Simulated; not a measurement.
# How the magnetic order of GdCd melts

GdCd in the cubic space group Pm3̄m; a = 3.760 Å. Classical Heisenberg spins (512 of them), simulated by Monte Carlo with exchange couplings computed with PBEsol with a Hubbard term (U − J = 6.0 eV on Gd, a chosen value on which the result depends).

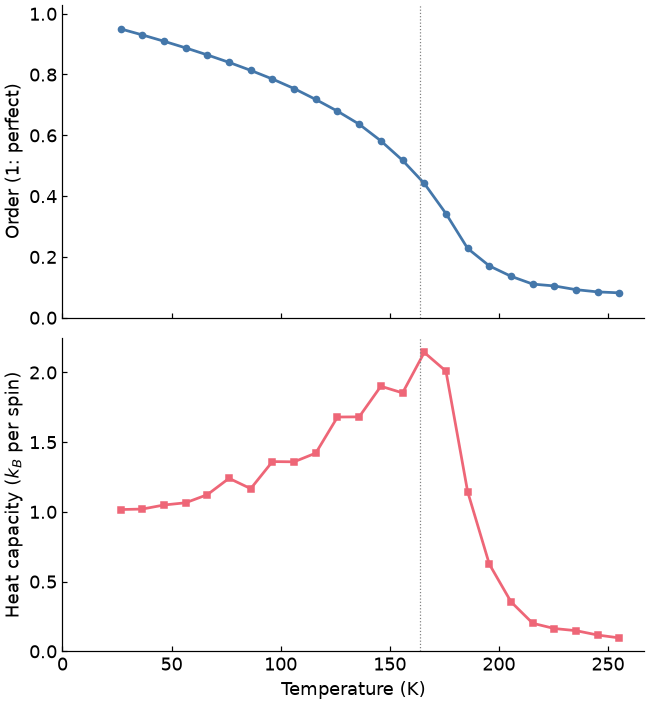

The heat capacity peaks near 164 K, where the ferromagnetic order breaks down; the grid of temperatures makes this uncertain by some 10 K. Mean-field theory with the same couplings puts the transition at 204 K, about 20 % higher, because it leaves out the fluctuations of neighbouring spins. Couplings and temperature belong to the order that was computed; the real material may order differently. Above the peak a little order remains because the simulated piece of crystal is finite, and the scatter of the points is statistical. Towards low temperature the heat capacity tends to one k_B per spin, not to zero: the spins are classical vectors.

The structure is taken as given: this run doesn't tell whether it is the form that the compound takes at room conditions.

The run (SCF, exchange couplings and bands, from a saved state, PBEsol+U, spin-polarised, GdCd, 2 atoms, k-mesh 10×10×10, cutoff 420 eV) took 88 s on 4 threads of Arm Neoverse V1, shared host. The earlier runs whose files it reads are not counted.
